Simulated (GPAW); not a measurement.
CaS (Fm-3m): ε∞ against the local-field cutoff

The size of the dielectric matrix of CaS (Fm-3m) is raised step by step, on the same bands.

Cell: a, b, c = 4.021, 4.021, 4.021 Å (primitive vectors), 2 atoms.

Method: GPAW 26.7.0, PBE, RPA, k-mesh 11×11×11, Lorentzian half width 0.15 eV.

Launch of the response step: `OMP_NUM_THREADS=1 python df.py`. The series took 2.5 min in all, its band step included, on 1 thread of Arm Neoverse V1, on a shared host.

| cutoff (eV) | time of the step (s) | ε∞ |
| --- | --- | --- |
| 40 | 12 | 4.6940 |
| 60 | 12 | 4.5912 |
| 100 | 16 | 4.5757 |
| 150 | 22 | ? |

The number of plane waves grows as cutoff^(3/2); a common extrapolation takes the result as linear in its inverse.

Working, on the rows shown:

| x = cutoff^(−3/2) (eV^−3/2) | y = ε∞ |
| --- | --- |
| 0.00395285 | 4.694 |
| 0.00215166 | 4.5912 |
| 0.001 | 4.5757 |

Means: x̄ = 0.0023682, ȳ = 4.6203. Σ(x − x̄)(y − ȳ) = 0.0001841, Σ(x − x̄)² = 4.430e-06. Slope = 0.0001841 / 4.430e-06 = 41.56; intercept = ȳ − slope · x̄ = 4.5219. The line misses the rows shown by at most 0.02.

Question: Predict the last column of the withheld row from the fit.

Answer: At x = 0.00054433 the line gives y = 4.5445. The run gave 4.5732, so the extrapolation is off by 0.029, 24 % of the range in the table. The law describes these rows poorly: it misses even the rows shown by over a tenth of the range.

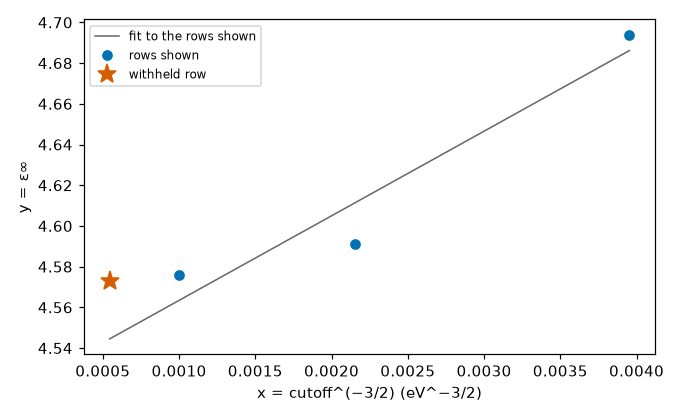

Refitted with all rows, the slope is 35.89 and the intercept 4.5399. The line reaches 4.540 at infinite cutoff, 0.7 % from the last run, while the last two runs differ by 0.05 %. ε∞ moves in steps as shells of reciprocal vectors enter, so the limit is good only to about the larger of these. The cell comes from an older database entry, whose edges can be off by a per cent or so. Excitons are left out; PBE gaps are as a rule too small. The values come from a sum over the points of one k-mesh and carry its error, which grows as the direct gap shrinks.
